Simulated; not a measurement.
# O interstitial in BaO: how the atoms around it move

An O interstitial in BaO, a crystal with space group Fm3̄m: charge state −2, in a supercell of 55 atoms whose total spin moment was set to 2 μB. The atoms were relaxed with r²SCAN.

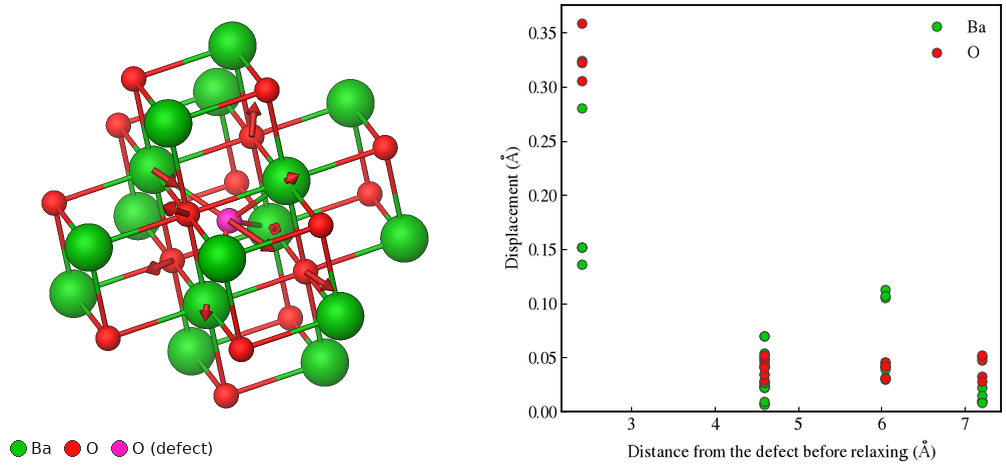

Left: the surroundings of the defect before relaxing, with arrows 3 times as long as the displacements. Right: how far each other atom moves.

The nearest neighbours of the O atom are four O and four Ba. Some of them move toward it and others away: O from 2.40 Å to 2.22–2.94 Å; Ba from 2.40 Å to 2.41–2.61 Å. O itself leaves the site's centre by 0.49 Å. The largest displacement of another atom is 0.36 Å; beyond 5.9 Å, half the shortest distance between a defect and its periodic image, no atom moves by more than 0.12 Å.

Run time: 8.9 min on 4 threads of Arm Neoverse V1, shared host (relaxation of atoms, r2SCAN, spin-polarised, Ba27O28, 55 atoms, charge -2, k-mesh 1×1×1, cutoff 500 eV).
